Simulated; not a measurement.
# CHAlP (sextet): one geometry, many settings

What do other methods and options give for CHAlP (sextet) at this geometry, and how long do they take?

Program: an electronic-structure code, Gaussian basis. Level of theory: the settings change from run to run. These are calculated values, not measurements.

27 further runs of the same task are left out: 9 that didn't finish, 18 set aside as unsound or not needed.

### 1 The geometry

The geometry is a PBE0/def2-TZVP stationary point (not a proven minimum) of the parent state, kept for this charge and spin.

4 atoms, charge 0, spin multiplicity 6.

Atoms are counted from 1 here; the program's logs count them from 0.

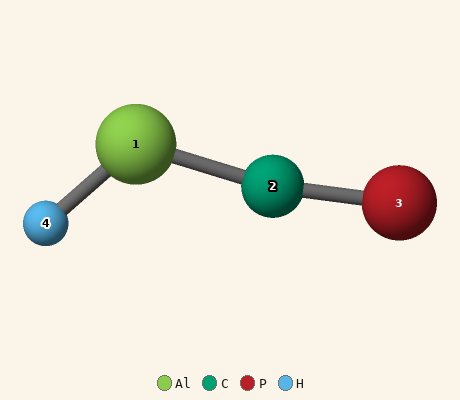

The geometry (aluminium green, carbon teal, phosphorus red, hydrogen blue); atoms are numbered from 1 in the order of the file.

### 2 CCSDT on UHF/STO-3G

in.yaml

```yaml
crystal:
  periodic: [false, false, false]
  atoms:
    - {symbol: Al, position_ang: [-0.000002, 0.400252, 1.116230]}
    - {symbol: C, position_ang: [0.000017, 0.181182, -0.765378]}
    - {symbol: P, position_ang: [-0.000003, 0.268919, -2.452491]}
    - {symbol: H, position_ang: [-0.000011, -0.850353, 2.101639]}
basis:
  gaussian: {orbitals: STO-3G}
magnetization: {spin_polarized: true, initial_magnetization: 5}
correlation: {method: ccsdt, electrons: all}
```

Command:

```sh
$ dft run in.yaml --threads 1 --pin off --events-out ev --progress --plain --max-ram 2393MiB
```

The log of the run, shortened:

```text
Functional definition: HF
  name "HF"
  cite "Fock, Z. Phys. 61, 126 (1930) doi:10.1007/BF01340294"
  parent pbe
[...]
413 factors; integrals over basis functions are off by at most 3.0e-8 eV
[...]
mean field -16698.70021755 eV, -613.6659142094 hartree, gradient 2.7e-6 eV, S^2 8.789959; 1 other end points of the search recorded, 0 dependent functions left out
determinant -16698.70021755 eV, -613.6659142094 hartree, with singles and doubles -16700.64495756 eV, -613.7373820867 hartree
determinant -16695.21074140 eV, -613.5376783260 hartree, with singles and doubles -16697.73263674 eV, -613.6303562707 hartree
reference -16698.70021755 eV, -613.6659142094 hartree; 20, 15 occupied and 4, 9 virtual orbitals, 413 factors
second order -1.32625434 eV of doubles, -0.00000000 eV of singles
cycle   1  -1.65203636 eV  change   -3.3e-1 eV  update   6.2e-2
[...]
cycle  16  -1.99266142 eV  change   -1.3e-6 eV  update   1.4e-6
Total energy: -16700.69287897 eV, -613.7391431660 hartree
```

It took 5.5 s on 1 thread of Arm Neoverse V2, shared host.

From the report: ⟨S²⟩ of the determinant 8.790 (pure sextet: 8.75); correlation -1.9927 eV; T1 0.009; largest double amplitude 0.04.

### 3 CCSD on ROHF/cc-pVDZ

Edit in.yaml of step 2 so:

```diff
@@ -8,4 +8,5 @@
 basis:
-  gaussian: {orbitals: STO-3G}
-magnetization: {spin_polarized: true, initial_magnetization: 5}
-correlation: {method: ccsdt, electrons: all}
+  gaussian: {orbitals: cc-pVDZ}
+magnetization: {spin_polarized: false, initial_magnetization: 5}
+correlation: {method: ccsd, electrons: outside_noble_gas}
+accuracy: high
```

The command is unchanged.

The log of the run, shortened:

```text
Functional definition: HF
  name "HF"
  cite "Fock, Z. Phys. 61, 126 (1930) doi:10.1007/BF01340294"
  parent pbe
[...]
1138 factors; integrals over basis functions are off by at most 3.2e-9 eV
[...]
mean field -16895.62692875 eV, -620.9028373641 hartree, gradient 2.7e-8 eV, S^2 8.750000; 3 other end points of the search recorded, 0 dependent functions left out
determinant -16895.62692875 eV, -620.9028373641 hartree, with singles and doubles -16902.29384770 eV, -621.1478421166 hartree
determinant -16893.29314017 eV, -620.8170722158 hartree, with singles and doubles -16900.30234029 eV, -621.0746555693 hartree
determinant -16893.27634290 eV, -620.8164549275 hartree, with singles and doubles -16900.54567075 eV, -621.0835977989 hartree
determinant -16893.09739091 eV, -620.8098785632 hartree, with singles and doubles -16900.32228740 eV, -621.0753886121 hartree
11 core orbitals not correlated: weight in the atoms' cores, before any rotation towards them, 1.000 or more for the frozen orbitals, at most 0.000 for the correlated occupied ones
reference -16895.62692875 eV, -620.9028373641 hartree; 9, 4 occupied and 35, 40 virtual orbitals, 1138 factors
second order -5.33908402 eV of doubles, -0.18335884 eV of singles
cycle   1  -6.66701134 eV  change   -9.2e-5 eV  update   1.0e-3
[...]
cycle  22  -6.66733061 eV  change   3.7e-10 eV  update  9.0e-10
Total energy: -16902.29425936 eV, -621.1478572449 hartree
```

It took 8.5 s on 1 thread of Arm Neoverse V2, shared host.

From the report: correlation -6.6673 eV; T1 0.025; largest double amplitude 0.02.

### 4 BCCD on ROHF/cc-pVDZ

Edit in.yaml of step 3 so:

```diff
@@ -10,3 +10,3 @@
 magnetization: {spin_polarized: false, initial_magnetization: 5}
-correlation: {method: ccsd, electrons: outside_noble_gas}
-accuracy: high
+correlation: {method: bccd, electrons: valence}
+output: {forces: true}
```

The command is unchanged.

The log of the run, shortened:

```text
Functional definition: HF
  name "HF"
  cite "Fock, Z. Phys. 61, 126 (1930) doi:10.1007/BF01340294"
  parent pbe
[...]
551 factors; integrals over basis functions are off by at most 1.1e-3 eV
[...]
mean field -16895.62682875 eV, -620.9028336895 hartree, gradient 1.6e-6 eV, S^2 8.750000; 2 other end points of the search recorded, 0 dependent functions left out
[...]
determinant -16895.62682875 eV, -620.9028336895 hartree, with singles and doubles -16902.29374173 eV, -621.1478382225 hartree
determinant -16893.27624205 eV, -620.8164512213 hartree, with singles and doubles -16900.54556400 eV, -621.0835938757 hartree
determinant -16893.09728896 eV, -620.8098748166 hartree, with singles and doubles -16900.32221710 eV, -621.0753860288 hartree
11 core orbitals not correlated: weight in the atoms' cores, before any rotation towards them, 1.000 or more for the frozen orbitals, at most 0.000 for the correlated occupied ones
reference -16895.62682875 eV, -620.9028336895 hartree; 9, 4 occupied and 35, 40 virtual orbitals, 551 factors
second order -5.33905995 eV of doubles, -0.18335914 eV of singles
cycle   1  -6.66834717 eV  change   -1.4e-3 eV  update   5.7e-3
[...]
cycle  14  -6.66467105 eV  change    1.8e-7 eV  update   4.6e-7
[...]
Total energy: -16902.29149981 eV, -621.1477558332 hartree
Atom 0 at    -0.000002     0.400252     1.116230 Å, force     0.000002     0.419874     1.110296 eV/Å
Atom 1 at     0.000017     0.181182    -0.765378 Å, force     0.000071    -0.397052     6.074573 eV/Å
Atom 2 at    -0.000003     0.268919    -2.452491 Å, force    -0.000072     0.254164    -7.225737 eV/Å
Atom 3 at    -0.000011    -0.850353     2.101639 Å, force    -0.000001    -0.276986     0.040867 eV/Å
Dipole moment:     0.000001     0.037622     0.001659 e Å
```

It took 8 s on 1 thread of Arm Neoverse V2, shared host.

From the report: correlation -6.6647 eV; largest double amplitude 0.02.

### 5 BCCD(T)/6-31G

Edit in.yaml of step 4 so:

```diff
@@ -8,5 +8,5 @@
 basis:
-  gaussian: {orbitals: cc-pVDZ}
-magnetization: {spin_polarized: false, initial_magnetization: 5}
-correlation: {method: bccd, electrons: valence}
-output: {forces: true}
+  gaussian: {orbitals: 6-31G}
+magnetization: {spin_polarized: true, initial_magnetization: 5}
+hamiltonian: {xc: {name: PBE0}}
+correlation: {method: bccd_t, electrons: outside_noble_gas}
```

Launched as before.

The log of the run, shortened:

```text
Functional definition: PBE0
  name "PBE0"
  cite "Adamo & Barone, J. Chem. Phys. 110, 6158 (1999) doi:10.1063/1.478522"
  cite "Perdew, Burke & Ernzerhof, Phys. Rev. Lett. 77, 3865 (1996) doi:10.1103/PhysRevLett.77.3865"
  parent pbe
[...]
437 factors; integrals over basis functions are off by at most 1.5e-4 eV
[...]
mean field -16920.72482482 eV, -621.8251680331 hartree, gradient 1.3e-6 eV, S^2 8.760643; 2 other end points of the search recorded, 0 dependent functions left out
11 core orbitals not correlated: weight in the atoms' cores, before any rotation towards them, 1.000 or more for the frozen orbitals, at most 0.000 for the correlated occupied ones
reference -16893.06356016 eV, -620.8086353062 hartree; 9, 4 occupied and 17, 22 virtual orbitals, 437 factors
second order -2.56870857 eV of doubles, -0.17300587 eV of singles
cycle   1  -3.13358570 eV  change   -3.9e-1 eV  update   6.1e-2
[...]
cycle  11  -3.36939453 eV  change    9.8e-7 eV  update   1.6e-5
perturbative correction -0.07125612 eV, -0.0026186141 hartree
Total energy: -16896.50421081 eV, -620.9350768853 hartree
```

Run time: 2.4 s. Hardware: 1 thread of Arm Neoverse V2, shared host.

From the report: ⟨S²⟩ of the determinant 8.761 (pure sextet: 8.75); correlation -3.4407 eV; largest double amplitude 0.02.

### 6 CCSD(T) on ROHF/cc-pVDZ

Edit in.yaml of step 5 so:

```diff
@@ -8,5 +8,6 @@
 basis:
-  gaussian: {orbitals: 6-31G}
-magnetization: {spin_polarized: true, initial_magnetization: 5}
-hamiltonian: {xc: {name: PBE0}}
-correlation: {method: bccd_t, electrons: outside_noble_gas}
+  gaussian: {orbitals: cc-pVDZ}
+magnetization: {spin_polarized: false, initial_magnetization: 5}
+correlation: {method: ccsd_t, electrons: valence}
+accuracy: high
+output: {forces: true}
```

Launched as before.

The log of the run, shortened:

```text
Functional definition: HF
  name "HF"
  cite "Fock, Z. Phys. 61, 126 (1930) doi:10.1007/BF01340294"
  parent pbe
[...]
1138 factors; integrals over basis functions are off by at most 3.2e-9 eV
[...]
mean field -16895.62692875 eV, -620.9028373641 hartree, gradient 2.7e-8 eV, S^2 8.750000; 3 other end points of the search recorded, 0 dependent functions left out
determinant -16895.62692875 eV, -620.9028373641 hartree, with singles and doubles -16902.29384770 eV, -621.1478421166 hartree
determinant -16893.29314017 eV, -620.8170722158 hartree, with singles and doubles -16900.30234029 eV, -621.0746555693 hartree
determinant -16893.27634290 eV, -620.8164549275 hartree, with singles and doubles -16900.54567075 eV, -621.0835977989 hartree
determinant -16893.09739091 eV, -620.8098785632 hartree, with singles and doubles -16900.32228740 eV, -621.0753886121 hartree
11 core orbitals not correlated: weight in the atoms' cores, before any rotation towards them, 1.000 or more for the frozen orbitals, at most 0.000 for the correlated occupied ones
reference -16895.62692875 eV, -620.9028373641 hartree; 9, 4 occupied and 35, 40 virtual orbitals, 1138 factors
second order -5.33908402 eV of doubles, -0.18335884 eV of singles
cycle   1  -6.66701134 eV  change   -9.2e-5 eV  update   1.0e-3
[...]
cycle  22  -6.66733061 eV  change   3.7e-10 eV  update  9.0e-10
perturbative correction -0.17086770 eV, -0.0062792722 hartree
[...]
Total energy: -16902.46512706 eV, -621.1541365170 hartree
Atom 0 at    -0.000002     0.400252     1.116230 Å, force     0.000001     0.454077     1.148364 eV/Å
Atom 1 at     0.000017     0.181182    -0.765378 Å, force     0.000072    -0.410458     6.074341 eV/Å
Atom 2 at    -0.000003     0.268919    -2.452491 Å, force    -0.000072     0.257308    -7.276625 eV/Å
Atom 3 at    -0.000011    -0.850353     2.101639 Å, force    -0.000001    -0.300927     0.053919 eV/Å
Dipole moment:     0.000001     0.033105    -0.018554 e Å
```

It took 22 s on 1 thread of Arm Neoverse V2, shared host; peak memory 0.32 GiB.

From the report: correlation -6.8382 eV; T1 0.025; largest double amplitude 0.02.

### 7 MP2 on UHF/cc-pVDZ

Edit in.yaml of step 6 so:

```diff
@@ -9,5 +9,5 @@
   gaussian: {orbitals: cc-pVDZ}
-magnetization: {spin_polarized: false, initial_magnetization: 5}
-correlation: {method: ccsd_t, electrons: valence}
-accuracy: high
+magnetization: {spin_polarized: true, initial_magnetization: 5}
+correlation: {method: mp2, electrons: valence}
+scf: {lower_state_search: off}
 output: {forces: true}
```

Launched as before.

The log of the run, shortened:

```text
Functional definition: HF
  name "HF"
  cite "Fock, Z. Phys. 61, 126 (1930) doi:10.1007/BF01340294"
  parent pbe
[...]
551 factors; integrals over basis functions are off by at most 1.1e-3 eV
[...]
mean field -16895.98244509 eV, -620.9159023489 hartree, gradient 1.7e-6 eV, S^2 8.801012; 0 other end points of the search recorded, 0 dependent functions left out
11 core orbitals not correlated: weight in the atoms' cores, before any rotation towards them, 1.000 or more for the frozen orbitals, at most 0.000 for the correlated occupied ones
reference -16895.98244509 eV, -620.9159023489 hartree; 9, 4 occupied and 35, 40 virtual orbitals, 551 factors
second order -5.11775127 eV of doubles, -0.00000000 eV of singles
[...]
Total energy: -16901.10019637 eV, -621.1039762393 hartree
Atom 0 at    -0.000002     0.400252     1.116230 Å, force     0.000002     0.368842     1.083833 eV/Å
Atom 1 at     0.000017     0.181182    -0.765378 Å, force     0.000068    -0.391035     6.018072 eV/Å
Atom 2 at    -0.000003     0.268919    -2.452491 Å, force    -0.000070     0.249662    -7.096262 eV/Å
Atom 3 at    -0.000011    -0.850353     2.101639 Å, force    -0.000000    -0.227469    -0.005642 eV/Å
Dipole moment:     0.000001     0.043499     0.021451 e Å
Checks for a lower state left out: starts, cluster_reference, orbital_swaps, neighbouring_geometries, increment
```

It took 1.2 s on 1 thread of Arm Neoverse V2, shared host.

From the report: ⟨S²⟩ of the determinant 8.801 (pure sextet: 8.75).

### 8 CCSDT on ROHF/STO-3G

in.yaml

```yaml
crystal:
  periodic: [false, false, false]
  atoms:
    - {symbol: Al, position_ang: [-0.000002, 0.400252, 1.116230]}
    - {symbol: C, position_ang: [0.000017, 0.181182, -0.765378]}
    - {symbol: P, position_ang: [-0.000003, 0.268919, -2.452491]}
    - {symbol: H, position_ang: [-0.000011, -0.850353, 2.101639]}
basis:
  gaussian: {orbitals: STO-3G}
magnetization: {spin_polarized: false, initial_magnetization: 5}
correlation: {method: ccsdt, electrons: valence}
```

Same command.

The log of the run, shortened:

```text
Functional definition: HF
  name "HF"
  cite "Fock, Z. Phys. 61, 126 (1930) doi:10.1007/BF01340294"
  parent pbe
[...]
413 factors; integrals over basis functions are off by at most 3.0e-8 eV
[...]
mean field -16698.38159637 eV, -613.6542050972 hartree, gradient 8.4e-7 eV, S^2 8.750000; 1 other end points of the search recorded, 0 dependent functions left out
determinant -16698.38159637 eV, -613.6542050972 hartree, with singles and doubles -16700.43189630 eV, -613.7295522298 hartree
determinant -16694.96144144 eV, -613.5285167217 hartree, with singles and doubles -16697.53176522 eV, -613.6229743784 hartree
11 core orbitals not correlated: weight in the atoms' cores, before any rotation towards them, 0.999 or more for the frozen orbitals, at most 0.000 for the correlated occupied ones
reference -16698.38159637 eV, -613.6542050972 hartree; 9, 4 occupied and 4, 9 virtual orbitals, 413 factors
second order -1.19342686 eV of doubles, -0.17040142 eV of singles
cycle   1  -1.76324608 eV  change   -3.9e-1 eV  update   6.6e-2
[...]
cycle  16  -2.09247110 eV  change    5.1e-7 eV  update   1.2e-6
Total energy: -16700.47406747 eV, -613.7311019917 hartree
```

Wall time 0.64 s (1 thread of Arm Neoverse V2, shared host).

From the report: correlation -2.0925 eV; T1 0.024; largest double amplitude 0.04.

### 9 CCSD on UHF/6-31G

Edit in.yaml of step 8 so:

```diff
@@ -8,4 +8,5 @@
 basis:
-  gaussian: {orbitals: STO-3G}
-magnetization: {spin_polarized: false, initial_magnetization: 5}
-correlation: {method: ccsdt, electrons: valence}
+  gaussian: {orbitals: 6-31G}
+magnetization: {spin_polarized: true, initial_magnetization: 5}
+correlation: {method: ccsd, electrons: outside_noble_gas}
+scf: {lower_state_search: off}
```

The command is unchanged.

The log of the run, shortened:

```text
Functional definition: HF
  name "HF"
  cite "Fock, Z. Phys. 61, 126 (1930) doi:10.1007/BF01340294"
  parent pbe
[...]
437 factors; integrals over basis functions are off by at most 1.5e-4 eV
[...]
mean field -16893.40737892 eV, -620.8212704125 hartree, gradient 2.3e-6 eV, S^2 8.785198; 0 other end points of the search recorded, 0 dependent functions left out
11 core orbitals not correlated: weight in the atoms' cores, before any rotation towards them, 1.000 or more for the frozen orbitals, at most 0.000 for the correlated occupied ones
reference -16893.40737892 eV, -620.8212704125 hartree; 9, 4 occupied and 17, 22 virtual orbitals, 437 factors
second order -2.35307137 eV of doubles, -0.00000000 eV of singles
cycle   1  -2.80962347 eV  change   -4.6e-1 eV  update   6.8e-2
[...]
cycle  13  -3.10702947 eV  change    8.9e-6 eV  update   8.0e-6
Total energy: -16896.51440839 eV, -620.9354516397 hartree
Checks for a lower state left out: stability, starts, cluster_reference, orbital_swaps, neighbouring_geometries, increment
```

It took 0.52 s on 1 thread of Arm Neoverse V2, shared host.

From the report: ⟨S²⟩ of the determinant 8.785 (pure sextet: 8.75); correlation -3.1070 eV; T1 0.020; largest double amplitude 0.02.

### 10 BCCD(T) on UHF/STO-3G

Edit in.yaml of step 9 so:

```diff
@@ -8,5 +8,5 @@
 basis:
-  gaussian: {orbitals: 6-31G}
+  gaussian: {orbitals: STO-3G}
 magnetization: {spin_polarized: true, initial_magnetization: 5}
-correlation: {method: ccsd, electrons: outside_noble_gas}
-scf: {lower_state_search: off}
+correlation: {method: bccd_t, electrons: outside_noble_gas}
+output: {forces: true}
```

Same command.

The log of the run, shortened:

```text
Functional definition: HF
  name "HF"
  cite "Fock, Z. Phys. 61, 126 (1930) doi:10.1007/BF01340294"
  parent pbe
[...]
266 factors; integrals over basis functions are off by at most 5.5e-5 eV
[...]
mean field -16698.70003319 eV, -613.6659074343 hartree, gradient 2.3e-6 eV, S^2 8.789958; 1 other end points of the search recorded, 0 dependent functions left out
determinant -16698.70003319 eV, -613.6659074343 hartree, with singles and doubles -16700.43492860 eV, -613.7296636647 hartree
determinant -16695.21056003 eV, -613.5376716609 hartree, with singles and doubles -16697.52300131 eV, -613.6226523104 hartree
11 core orbitals not correlated: weight in the atoms' cores, before any rotation towards them, 0.999 or more for the frozen orbitals, at most 0.000 for the correlated occupied ones
reference -16698.70003319 eV, -613.6659074343 hartree; 9, 4 occupied and 4, 9 virtual orbitals, 266 factors
second order -1.10612272 eV of doubles, -0.00000000 eV of singles
cycle   1  -1.73179452 eV  change    3.1e-3 eV  update   5.2e-3
[...]
cycle  11  -1.72779857 eV  change    7.3e-7 eV  update   6.2e-7
perturbative correction -0.03265649 eV, -0.0012001040 hartree
[...]
Total energy: -16700.46048826 eV, -613.7306029647 hartree
Atom 0 at    -0.000002     0.400252     1.116230 Å, force    -0.000006    -0.098492     1.130711 eV/Å
Atom 1 at     0.000017     0.181182    -0.765378 Å, force     0.000107    -0.659754     8.946039 eV/Å
Atom 2 at    -0.000003     0.268919    -2.452491 Å, force    -0.000108     0.341130    -9.119495 eV/Å
Atom 3 at    -0.000011    -0.850353     2.101639 Å, force     0.000006     0.417116    -0.957255 eV/Å
Dipole moment:    -0.000000     0.252984     0.108844 e Å
```

Run time: 0.66 s. Hardware: 1 thread of Arm Neoverse V2, shared host.

From the report: ⟨S²⟩ of the determinant 8.790 (pure sextet: 8.75); correlation -1.7605 eV; largest double amplitude 0.04.

### 11 The runs in one table

Where basis and cores are those of an earlier UCCSDT(Q)/cc-pVDZ run (-16902.5152 eV), and the state is the same kind, the miss against it is given.

```
                           level         correlated  functions  energy (eV)  from UCCSDT(Q) (meV)    time
             CCSDT on UHF/STO-3G                all         24  -16700.6929                         5.5 s
            CCSD on ROHF/cc-pVDZ  outside noble gas         55  -16902.2943                 221.0   8.5 s
            BCCD on ROHF/cc-pVDZ            valence         55  -16902.2915                 223.7     8 s
BCCD(T)/6-31G (on PBE0 orbitals)  outside noble gas         37  -16896.5042                         2.4 s
         CCSD(T) on ROHF/cc-pVDZ            valence         55  -16902.4651                  50.1    22 s
              MP2 on UHF/cc-pVDZ            valence         55  -16901.1002                1415.0   1.2 s
            CCSDT on ROHF/STO-3G            valence         24  -16700.4741                        0.64 s
               CCSD on UHF/6-31G  outside noble gas         37  -16896.5144                        0.52 s
           BCCD(T) on UHF/STO-3G  outside noble gas         24  -16700.4605                        0.66 s
```

### 12 What came out

| quantity | value |
| --- | --- |
| runs | 9 |
| quickest | CCSD on UHF/6-31G, 0.52 s |
| slowest | CCSD(T) on ROHF/cc-pVDZ, 22 s |

What this shows: Total energies in different bases, with other cores or another treatment of relativity can't be set against each other. CCSD(T) on ROHF/cc-pVDZ took 41 times as long as CCSD on UHF/6-31G; the jobs differ in more than the method. Among the correlated runs with a miss given, it spans +50 to +1415 meV.
